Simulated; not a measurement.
**BSiF (triplet): one geometry, many settings at a displaced geometry (v1)**

What do other methods and options give for BSiF (triplet) at this geometry, and how long do they take?

Method: the settings change from run to run; program: unnamed code, Gaussian basis.

32 further runs of the same task are left out: 2 for a known fault of the program, 12 that didn't finish, 18 set aside as unsound or not needed. Runs told in other sessions of the task aren't counted.

**1. The geometry**

The geometry is a PBE0/def2-TZVP stationary point (not a proven minimum) with its atoms shifted at random (size 0.040 Å).

3 atoms, charge 0, spin multiplicity 3.

Atoms are counted from 1 here; the program's logs count them from 0.

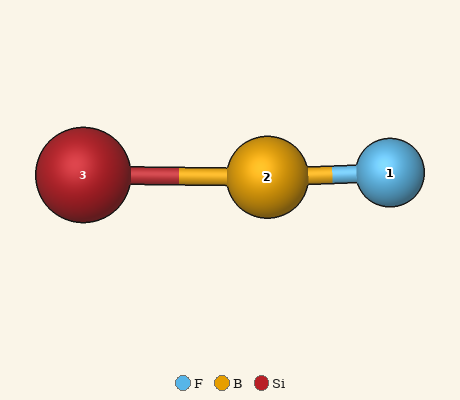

The structure; fluorine blue, boron amber, silicon red; atoms are numbered from 1 in the order of the file.

**2. MRCISD+Q(relaxed)(4,4)/STO-3G**

in.yaml

```yaml
crystal:
  periodic: [false, false, false]
  atoms:
    - {symbol: F, position_ang: [-0.015433, -0.009008, 1.507063]}
    - {symbol: B, position_ang: [-0.016266, -0.025151, 0.215589]}
    - {symbol: Si, position_ang: [0.031698, 0.034159, -1.722653]}
basis:
  gaussian: {orbitals: STO-3G}
magnetization: {spin_polarized: false, initial_magnetization: 2}
correlation: {method: fic_mrcisd_q_relaxed, electrons: valence, active_space: {window: {electrons: 4, orbitals: 4}, states: [{multiplicity: 3, weights: [0.5, 1, 0.5]}, {multiplicity: 5, weights: [1]}]}}
```

The run is started by

```console
> dft run in.yaml --threads 1 --pin off --events-out ev --progress --plain --max-ram 2393MiB
```

Output (excerpt; [...] marks lines left out):

```text
Functional definition: HF
  name "HF"
  cite "Fock, Z. Phys. 61, 126 (1930) doi:10.1007/BF01340294"
  parent pbe
[...]
314 factors; integrals over basis functions are off by at most 4.6e-8 eV
[...]
mean field -11099.50589450 eV, -407.8993181077 hartree, gradient 1.4e-6 eV, S^2 2.000000; 2 other end points of the search recorded, 0 dependent functions left out
reference -11099.50589450 eV, -407.8993181077 hartree; 15, 13 occupied and 4, 6 virtual orbitals, 314 factors
state -11099.42656725 eV, -407.8964028851 hartree
state -11097.49355243 eV, -407.8253659006 hartree
state -11097.23546474 eV, -407.8158813529 hartree
contracted CI cycle   1: correlation 0.00000000 eV, 0.0000000000 hartree, residual 1.05e1 eV
contracted CI cycle   2: correlation -2.39021720 eV, -0.0878388620 hartree, residual 2.87e0 eV
contracted CI cycle   3: correlation -2.78702685 eV, -0.1024213478 hartree, residual 1.42e0 eV
contracted CI cycle   4: correlation -2.87434036 eV, -0.1056300599 hartree, residual 6.74e-1 eV
contracted CI cycle   5: correlation -2.89260266 eV, -0.1063011870 hartree, residual 3.38e-1 eV
contracted CI cycle   6: correlation -2.89611748 eV, -0.1064303543 hartree, residual 1.16e-1 eV
contracted CI cycle   7: correlation -2.89652716 eV, -0.1064454098 hartree, residual 3.86e-2 eV
contracted CI cycle   8: correlation -2.89656835 eV, -0.1064469237 hartree, residual 1.31e-2 eV
[...]
contracted CI cycle  10: correlation -2.09872502 eV, -0.0771267217 hartree, residual 9.52e-3 eV
contracted CI cycle  11: correlation -2.09872763 eV, -0.0771268178 hartree, residual 4.18e-3 eV
contracted CI cycle  12: correlation -2.09872873 eV, -0.0771268581 hartree, residual 4.27e-3 eV
contracted CI cycle  13: correlation -2.09872980 eV, -0.0771268975 hartree, residual 3.66e-3 eV
contracted CI cycle  14: correlation -2.09873028 eV, -0.0771269151 hartree, residual 1.80e-3 eV
state -11097.23546474 eV, -407.8158813529 hartree; corrected -11099.48521793 eV, -407.8985582576 hartree
state -11096.31149156 eV, -407.7819259649 hartree
contracted CI cycle   1: correlation 0.00000000 eV, 0.0000000000 hartree, residual 9.43e0 eV
contracted CI cycle   2: correlation -1.75497733 eV, -0.0644942273 hartree, residual 2.54e0 eV
contracted CI cycle   3: correlation -1.96769659 eV, -0.0723115159 hartree, residual 8.35e-1 eV
contracted CI cycle   4: correlation -1.99186658 eV, -0.0731997468 hartree, residual 3.07e-1 eV
contracted CI cycle   5: correlation -1.99474592 eV, -0.0733055604 hartree, residual 1.28e-1 eV
contracted CI cycle   6: correlation -1.99522758 eV, -0.0733232610 hartree, residual 5.24e-2 eV
contracted CI cycle   7: correlation -1.99532057 eV, -0.0733266784 hartree, residual 2.02e-2 eV
contracted CI cycle   8: correlation -1.99533172 eV, -0.0733270881 hartree, residual 7.25e-3 eV
contracted CI cycle   9: correlation -1.99533293 eV, -0.0733271329 hartree, residual 2.29e-3 eV
contracted CI cycle  10: correlation -1.99533310 eV, -0.0733271388 hartree, residual 1.14e-3 eV
state -11096.31149156 eV, -407.7819259649 hartree; corrected -11098.44919204 eV, -407.8604850085 hartree
Total energy: -11099.94274293 eV, -407.9153719911 hartree
```

It took 2 s on 1 thread of Arm Neoverse N1, shared host.

From the report: 18 determinants; active occupations (of the averaged states) 1.32, 1.23, 0.84, 0.61.

**3. MP2 on ROHF/cc-pVDZ**

in.yaml

```yaml
crystal:
  periodic: [false, false, false]
  atoms:
    - {symbol: F, position_ang: [-0.015433, -0.009008, 1.507063]}
    - {symbol: B, position_ang: [-0.016266, -0.025151, 0.215589]}
    - {symbol: Si, position_ang: [0.031698, 0.034159, -1.722653]}
basis:
  gaussian: {orbitals: cc-pVDZ}
magnetization: {spin_polarized: false, initial_magnetization: 2}
correlation: {method: mp2, electrons: valence}
accuracy: high
output: {forces: true}
```

Same command.

Output (excerpt; [...] marks lines left out):

```text
Functional definition: HF
  name "HF"
  cite "Fock, Z. Phys. 61, 126 (1930) doi:10.1007/BF01340294"
  parent pbe
[...]
887 factors; integrals over basis functions are off by at most 3.1e-9 eV
[...]
mean field -11238.72545812 eV, -413.0155427040 hartree, gradient 1.8e-8 eV, S^2 2.000000; 0 other end points of the search recorded, 0 dependent functions left out
[...]
7 core orbitals not correlated: weight in the atoms' cores, before any rotation towards them, 1.000 or more for the frozen orbitals, at most 0.000 for the correlated occupied ones
reference -11238.72545812 eV, -413.0155427040 hartree; 8, 6 occupied and 31, 33 virtual orbitals, 887 factors
second order -8.60790211 eV of doubles, -0.05502841 eV of singles
[...]
Total energy: -11247.38838863 eV, -413.3338995287 hartree
Atom 0 at    -0.015433    -0.009008     1.507063 Å, force    -0.032506    -0.051322     0.337980 eV/Å
Atom 1 at    -0.016266    -0.025151     0.215589 Å, force     0.060023     0.095397    -0.568805 eV/Å
Atom 2 at     0.031698     0.034159    -1.722653 Å, force    -0.027517    -0.044075     0.230826 eV/Å
Dipole moment:    -0.008007    -0.010426     0.277445 e Å
```

It took 3.6 s on 1 thread of Arm Neoverse N1, shared host.

**4. BCCD(T) on UHF/cc-pVDZ**

in.yaml

```yaml
crystal:
  periodic: [false, false, false]
  atoms:
    - {symbol: F, position_ang: [-0.015433, -0.009008, 1.507063]}
    - {symbol: B, position_ang: [-0.016266, -0.025151, 0.215589]}
    - {symbol: Si, position_ang: [0.031698, 0.034159, -1.722653]}
basis:
  gaussian: {orbitals: cc-pVDZ}
magnetization: {spin_polarized: true, initial_magnetization: 2}
correlation: {method: bccd_t, electrons: outside_noble_gas, diis_vectors: 2}
```

The command is unchanged.

Output (excerpt; [...] marks lines left out):

```text
Functional definition: HF
  name "HF"
  cite "Fock, Z. Phys. 61, 126 (1930) doi:10.1007/BF01340294"
  parent pbe
[...]
445 factors; integrals over basis functions are off by at most 1.0e-3 eV
[...]
mean field -11238.84619795 eV, -413.0199798110 hartree, gradient 4.5e-6 eV, S^2 2.027977; 2 other end points of the search recorded, 0 dependent functions left out
determinant -11238.84619795 eV, -413.0199798110 hartree, with singles and doubles -11248.04608824 eV, -413.3580695434 hartree
determinant -11236.53762155 eV, -412.9351411933 hartree, with singles and doubles -11245.59635925 eV, -413.2680436636 hartree
determinant -11236.53194586 eV, -412.9349326156 hartree, with singles and doubles -11245.49493811 eV, -413.2643165052 hartree
7 core orbitals not correlated: weight in the atoms' cores, before any rotation towards them, 1.000 or more for the frozen orbitals, at most 0.000 for the correlated occupied ones
reference -11238.84619795 eV, -413.0199798110 hartree; 8, 6 occupied and 31, 33 virtual orbitals, 445 factors
second order -8.51483438 eV of doubles, -0.00000000 eV of singles
cycle   1  -9.17092992 eV  change    2.9e-2 eV  update   1.2e-2
[...]
cycle  11  -9.16927182 eV  change    8.4e-6 eV  update   1.2e-5
perturbative correction -0.31250371 eV, -0.0114842994 hartree
Total energy: -11248.32797348 eV, -413.3684286348 hartree
```

It took 6 s on 1 thread of Arm Neoverse N1, shared host.

From the report: ⟨S²⟩ of the determinant 2.028 (pure triplet: 2.00); correlation -9.4818 eV; largest double amplitude 0.08.

**5. MP2 on ROHF/cc-pVDZ**

Changes to in.yaml since step 4:

```diff
@@ -8,3 +8,3 @@
   gaussian: {orbitals: cc-pVDZ}
-magnetization: {spin_polarized: true, initial_magnetization: 2}
-correlation: {method: bccd_t, electrons: outside_noble_gas, diis_vectors: 2}
+magnetization: {spin_polarized: false, initial_magnetization: 2}
+correlation: {method: mp2, electrons: valence}
```

Same command.

Output:

```text
Functional definition: HF
  name "HF"
  cite "Fock, Z. Phys. 61, 126 (1930) doi:10.1007/BF01340294"
  parent pbe
  exchange = exact_x
  correlation = 0
445 factors; integrals over basis functions are off by at most 1.0e-3 eV
mean field evaluation 1: about -11237.5384 eV, gradient 2.0e1 eV
mean field evaluation 2: about -11237.5971 eV, gradient 2.0e1 eV
mean field evaluation 4: about -11238.6899 eV, gradient 2.1e0 eV
mean field evaluation 8: about -11238.7245 eV, gradient 2.3e-1 eV
mean field evaluation 16: about -11238.7254 eV, gradient 3.0e-6 eV
mean field -11238.72540230 eV, -413.0155406529 hartree, gradient 3.0e-6 eV, S^2 2.000000; 0 other end points of the search recorded, 0 dependent functions left out
7 core orbitals not correlated: weight in the atoms' cores, before any rotation towards them, 1.000 or more for the frozen orbitals, at most 0.000 for the correlated occupied ones
reference -11238.72540230 eV, -413.0155406529 hartree; 8, 6 occupied and 31, 33 virtual orbitals, 445 factors
second order -8.60788076 eV of doubles, -0.05502874 eV of singles
Total energy: -11247.38831181 eV, -413.3338967053 hartree
```

Run time: 0.94 s. Hardware: 1 thread of Arm Neoverse N1, shared host.

**6. MP2 on ROHF/cc-pVDZ**

Changes to in.yaml since step 5:

```diff
@@ -9,2 +9,5 @@
 magnetization: {spin_polarized: false, initial_magnetization: 2}
-correlation: {method: mp2, electrons: valence}
+hamiltonian: {pseudopotentials: {relativity: scalar}}
+correlation: {method: mp2, electrons: outside_noble_gas}
+accuracy: high
+output: {forces: true}
```

Launched as before.

Output (excerpt; [...] marks lines left out):

```text
Functional definition: HF
  name "HF"
  cite "Fock, Z. Phys. 61, 126 (1930) doi:10.1007/BF01340294"
  parent pbe
[...]
886 factors; integrals over basis functions are off by at most 2.8e-9 eV
[...]
mean field -11255.87349098 eV, -413.6457212886 hartree, gradient 1.8e-8 eV, S^2 2.000000; 0 other end points of the search recorded, 0 dependent functions left out
[...]
7 core orbitals not correlated: weight in the atoms' cores, before any rotation towards them, 1.000 or more for the frozen orbitals, at most 0.000 for the correlated occupied ones
reference -11255.87349098 eV, -413.6457212886 hartree; 8, 6 occupied and 31, 33 virtual orbitals, 886 factors
second order -8.61044929 eV of doubles, -0.05495724 eV of singles
[...]
Total energy: -11264.53889752 eV, -413.9641691051 hartree
Relativity: scalar
Atom 0 at    -0.015433    -0.009008     1.507063 Å, force    -0.032405    -0.051302     0.324618 eV/Å
Atom 1 at    -0.016266    -0.025151     0.215589 Å, force     0.059940     0.095366    -0.559149 eV/Å
Atom 2 at     0.031698     0.034159    -1.722653 Å, force    -0.027535    -0.044064     0.234531 eV/Å
Dipole moment:    -0.007865    -0.010224     0.274183 e Å
```

Wall time 3.6 s (1 thread of Arm Neoverse N1, shared host).

**7. BCCD on UHF/cc-pVDZ**

in.yaml

```yaml
crystal:
  periodic: [false, false, false]
  atoms:
    - {symbol: F, position_ang: [-0.015433, -0.009008, 1.507063]}
    - {symbol: B, position_ang: [-0.016266, -0.025151, 0.215589]}
    - {symbol: Si, position_ang: [0.031698, 0.034159, -1.722653]}
basis:
  gaussian: {orbitals: cc-pVDZ}
magnetization: {spin_polarized: true, initial_magnetization: 2}
correlation: {method: bccd, electrons: valence, diis_vectors: 2}
scf: {lower_state_search: light}
```

Launched as before.

Output (excerpt; [...] marks lines left out):

```text
Functional definition: HF
  name "HF"
  cite "Fock, Z. Phys. 61, 126 (1930) doi:10.1007/BF01340294"
  parent pbe
[...]
445 factors; integrals over basis functions are off by at most 1.0e-3 eV
[...]
mean field -11238.84619795 eV, -413.0199798110 hartree, gradient 4.5e-6 eV, S^2 2.027977; 2 other end points of the search recorded, 0 dependent functions left out
determinant -11238.84619795 eV, -413.0199798110 hartree, with singles and doubles -11248.04608824 eV, -413.3580695434 hartree
determinant -11236.53762155 eV, -412.9351411933 hartree, with singles and doubles -11245.59635925 eV, -413.2680436636 hartree
determinant -11236.53194586 eV, -412.9349326156 hartree, with singles and doubles -11245.49493811 eV, -413.2643165052 hartree
7 core orbitals not correlated: weight in the atoms' cores, before any rotation towards them, 1.000 or more for the frozen orbitals, at most 0.000 for the correlated occupied ones
reference -11238.84619795 eV, -413.0199798110 hartree; 8, 6 occupied and 31, 33 virtual orbitals, 445 factors
second order -8.51483438 eV of doubles, -0.00000000 eV of singles
cycle   1  -9.17092992 eV  change    2.9e-2 eV  update   1.2e-2
[...]
cycle  11  -9.16927182 eV  change    8.4e-6 eV  update   1.2e-5
Total energy: -11248.01546977 eV, -413.3569443354 hartree
```

Wall time 5.5 s (1 thread of Arm Neoverse N1, shared host).

From the report: ⟨S²⟩ of the determinant 2.028 (pure triplet: 2.00); correlation -9.1693 eV; largest double amplitude 0.08.

**8. MP2 on UHF/def2-SVP**

Changes to in.yaml since step 7:

```diff
@@ -7,5 +7,5 @@
 basis:
-  gaussian: {orbitals: cc-pVDZ}
+  gaussian: {orbitals: def2-SVP}
 magnetization: {spin_polarized: true, initial_magnetization: 2}
-correlation: {method: bccd, electrons: valence, diis_vectors: 2}
-scf: {lower_state_search: light}
+correlation: {method: mp2, electrons: outside_noble_gas}
+output: {forces: true}
```

Launched as before.

Output (excerpt; [...] marks lines left out):

```text
Functional definition: HF
  name "HF"
  cite "Fock, Z. Phys. 61, 126 (1930) doi:10.1007/BF01340294"
  parent pbe
[...]
438 factors; integrals over basis functions are off by at most 7.7e-4 eV
[...]
mean field -11233.35910798 eV, -412.8183329739 hartree, gradient 2.7e-6 eV, S^2 2.029085; 0 other end points of the search recorded, 0 dependent functions left out
7 core orbitals not correlated: weight in the atoms' cores, before any rotation towards them, 1.000 or more for the frozen orbitals, at most 0.000 for the correlated occupied ones
reference -11233.35910798 eV, -412.8183329739 hartree; 8, 6 occupied and 31, 33 virtual orbitals, 438 factors
second order -8.41158542 eV of doubles, -0.00000000 eV of singles
[...]
Total energy: -11241.77069340 eV, -413.1274530365 hartree
Atom 0 at    -0.015433    -0.009008     1.507063 Å, force    -0.031900    -0.056396    -0.197104 eV/Å
Atom 1 at    -0.016266    -0.025151     0.215589 Å, force     0.067907     0.110678    -0.402438 eV/Å
Atom 2 at     0.031698     0.034159    -1.722653 Å, force    -0.036007    -0.054282     0.599542 eV/Å
Dipole moment:    -0.007760    -0.010050     0.273833 e Å
```

It took 1.3 s on 1 thread of Arm Neoverse N1, shared host.

From the report: ⟨S²⟩ of the determinant 2.029 (pure triplet: 2.00).

**9. BCCD(T) on UHF/cc-pVDZ**

Changes to in.yaml since step 8:

```diff
@@ -7,5 +7,5 @@
 basis:
-  gaussian: {orbitals: def2-SVP}
+  gaussian: {orbitals: cc-pVDZ}
 magnetization: {spin_polarized: true, initial_magnetization: 2}
-correlation: {method: mp2, electrons: outside_noble_gas}
+correlation: {method: bccd_t, electrons: outside_noble_gas}
 output: {forces: true}
```

Launched as before.

Output (excerpt; [...] marks lines left out):

```text
Functional definition: HF
  name "HF"
  cite "Fock, Z. Phys. 61, 126 (1930) doi:10.1007/BF01340294"
  parent pbe
[...]
445 factors; integrals over basis functions are off by at most 1.0e-3 eV
[...]
mean field -11238.84619795 eV, -413.0199798110 hartree, gradient 4.5e-6 eV, S^2 2.027977; 2 other end points of the search recorded, 0 dependent functions left out
determinant -11238.84619795 eV, -413.0199798110 hartree, with singles and doubles -11248.04608824 eV, -413.3580695434 hartree
determinant -11236.53762155 eV, -412.9351411933 hartree, with singles and doubles -11245.59635925 eV, -413.2680436636 hartree
determinant -11236.53194586 eV, -412.9349326156 hartree, with singles and doubles -11245.49493811 eV, -413.2643165052 hartree
7 core orbitals not correlated: weight in the atoms' cores, before any rotation towards them, 1.000 or more for the frozen orbitals, at most 0.000 for the correlated occupied ones
reference -11238.84619795 eV, -413.0199798110 hartree; 8, 6 occupied and 31, 33 virtual orbitals, 445 factors
second order -8.51483438 eV of doubles, -0.00000000 eV of singles
cycle   1  -9.17092984 eV  change    2.9e-2 eV  update   1.2e-2
[...]
cycle  14  -9.16927161 eV  change   -2.8e-7 eV  update   6.5e-7
perturbative correction -0.31250153 eV, -0.0114842194 hartree
[...]
Total energy: -11248.32797109 eV, -413.3684285471 hartree
Atom 0 at    -0.015433    -0.009008     1.507063 Å, force    -0.028597    -0.042721     0.510312 eV/Å
Atom 1 at    -0.016266    -0.025151     0.215589 Å, force     0.049655     0.077643    -0.582413 eV/Å
Atom 2 at     0.031698     0.034159    -1.722653 Å, force    -0.021058    -0.034922     0.072101 eV/Å
Dipole moment:    -0.006716    -0.008680     0.238535 e Å
```

Wall time 14 s (1 thread of Arm Neoverse N1, shared host).

From the report: ⟨S²⟩ of the determinant 2.028 (pure triplet: 2.00); correlation -9.4818 eV; largest double amplitude 0.08.

**10. HF (UHF)/6-31G***

Changes to in.yaml since step 9:

```diff
@@ -7,5 +7,5 @@
 basis:
-  gaussian: {orbitals: cc-pVDZ}
+  gaussian: {orbitals: "6-31G*"}
 magnetization: {spin_polarized: true, initial_magnetization: 2}
-correlation: {method: bccd_t, electrons: outside_noble_gas}
-output: {forces: true}
+hamiltonian: {xc: hf}
+output: {forces: true, orbitals: {seedname: orbitals}}
```

The command is unchanged.

Output (excerpt; [...] marks lines left out):

```text
Functional definition: HF
  name "HF"
  cite "Fock, Z. Phys. 61, 126 (1930) doi:10.1007/BF01340294"
  parent pbe
[...]
435 factors; integrals over basis functions are off by at most 5.4e-4 eV
[...]
mean field -11238.17548941 eV, -412.9953317270 hartree, gradient 2.2e-5 eV, S^2 2.026006; 0 other end points of the search recorded, 0 dependent functions left out
[...]
reference -11238.17548941 eV, -412.9953317270 hartree; 15, 13 occupied and 34, 36 virtual orbitals, 435 factors
Total energy: -11238.17548941 eV, -412.9953317270 hartree
Atom 0 at    -0.015433    -0.009008     1.507063 Å, force    -0.029010    -0.064551    -1.342220 eV/Å
Atom 1 at    -0.016266    -0.025151     0.215589 Å, force     0.061842     0.113791     0.773311 eV/Å
Atom 2 at     0.031698     0.034159    -1.722653 Å, force    -0.032831    -0.049241     0.568909 eV/Å
Dipole moment:    -0.012865    -0.017621     0.369735 e Å
```

Wall time 0.97 s (1 thread of Arm Neoverse N1, shared host).

From the report: ⟨S²⟩ of the determinant 2.026 (pure triplet: 2.00).

**11. All runs side by side**

Where basis and cores are those of an earlier UCCSDT(Q)/cc-pVDZ run (-11248.3849 eV), and the records show the same count of frozen orbitals and kind of state, the miss against it is given; a blank cell means that this couldn't be shown.

```csv
level,correlated,functions,energy (eV),from UCCSDT(Q) (meV),time
"MRCISD+Q(relaxed)(4,4)/STO-3G (mean of several states)",valence,19,-11099.9427,,2 s
MP2 on ROHF/cc-pVDZ,valence,46,-11247.3884,996.5,3.6 s
BCCD(T) on UHF/cc-pVDZ,outside noble gas,46,-11248.3280,56.9,6 s
MP2 on ROHF/cc-pVDZ,valence,46,-11247.3883,996.6,0.94 s
MP2 on ROHF/cc-pVDZ (relativity set),outside noble gas,46,-11264.5389,,3.6 s
BCCD on UHF/cc-pVDZ,valence,46,-11248.0155,369.4,5.5 s
MP2 on UHF/def2-SVP,outside noble gas,46,-11241.7707,,1.3 s
BCCD(T) on UHF/cc-pVDZ,outside noble gas,46,-11248.3280,56.9,14 s
HF (UHF)/6-31G*,,49,-11238.1755,,0.97 s
```

**12. What came out**

| quantity | value |
| --- | --- |
| runs | 9 |
| quickest | MP2 on ROHF/cc-pVDZ, 0.94 s |
| slowest | BCCD(T) on UHF/cc-pVDZ, 14 s |

In words: Total energies in different bases, with other cores or another treatment of relativity can't be set against each other. BCCD(T) on UHF/cc-pVDZ took 15 times as long as MP2 on ROHF/cc-pVDZ; the jobs differ in more than the method. Among the correlated runs with a miss given, it spans +57 to +997 meV.
